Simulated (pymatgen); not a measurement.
# X-ray and neutron powder patterns of CsB₃H₃

CsB₃H₃ (space group Fm3̄m, No. 225), with a = 9.564 Å. The two patterns below are simulations from the same structure, for Cu Kα radiation (1.5418 Å) and neutrons of 2.52 Å (without magnetic scattering). The axis Q = 4π sin θ/λ doesn’t depend on the wavelength, so lines of the same planes stand at the same place.

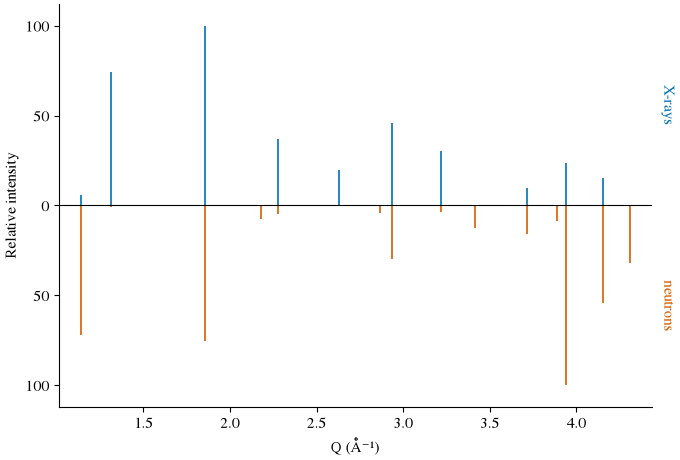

In the range that both cover, (220) (d = 3.381 Å) is the strongest line with X-rays and (442) (d = 1.594 Å) with neutrons. (442) goes from 23 % with X-rays to 100 % with neutrons. (200) goes from 74 % with X-rays to 1 % with neutrons. X-rays scatter from electrons, so Cs with 55 of them outweighs H with 1, and the atoms' scattering falls off towards high Q. Neutrons scatter from nuclei, without such a fall-off, and with scattering lengths that have nothing to do with the number of electrons: 5.4 fm for Cs, 5.3 fm for B and −3.7 fm for H. The negative sign of H means a phase opposite to that of the other nuclei. The X-ray pattern was computed with B factors of 1.0 to 1.9 Å², the neutron pattern with the atoms at rest. Both patterns are scaled to their strongest line in the range shown; lines under about 0.5 % are missing.

Run times and hardware (pymatgen, CsB3H3), all on 1 thread of AMD EPYC 7R43 (Zen 3), shared host:

| run | wall time |
| --- | --- |
| X-ray powder pattern | 2.9 s |
| neutron powder pattern | 2.3 s |
